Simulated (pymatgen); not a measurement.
# PH₄I seen with X-rays and with neutrons

PH₄I in the tetragonal space group P4/nmm, a = 6.359 Å and c = 4.653 Å (computed by DFT). The two patterns below are simulations from the same structure, for Co Kα₁ radiation (1.7890 Å) and neutrons of 1.622 Å (without magnetic scattering). The axis Q = 4π sin θ/λ doesn’t depend on the wavelength, so lines of the same planes stand at the same place.

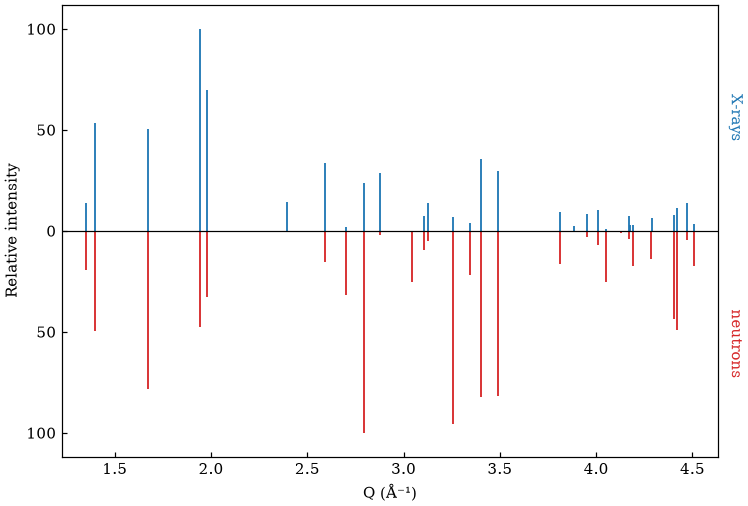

In the range that both cover, (111) (d = 3.233 Å) is the strongest line with X-rays and (220) (d = 2.248 Å) with neutrons. (301) goes from 7 % with X-rays to 96 % with neutrons. (111) goes from 100 % with X-rays to 47 % with neutrons. X-rays scatter from electrons, so I with 53 of them outweighs H with 1, and the atoms' scattering falls off towards high Q. Neutrons scatter from nuclei, without such a fall-off, and with scattering lengths that have nothing to do with the number of electrons: 5.3 fm for I, 5.1 fm for P and −3.7 fm for H. The negative sign of H means a phase opposite to that of the other nuclei. The X-ray pattern was computed with the atoms at rest, the neutron pattern with B factors of 1.3 to 2.4 Å². Both patterns are scaled to their strongest line in the range shown; lines under about 0.5 % are missing. The structure is taken as given: this run doesn't tell whether it is the form that the compound takes at room conditions.

Measured cost of the runs behind these results (pymatgen, PH4I), all on 1 thread of Arm Neoverse V2, shared host:

| run | wall time |
| --- | --- |
| X-ray powder pattern | 1.3 s |
| neutron powder pattern | 1.3 s |
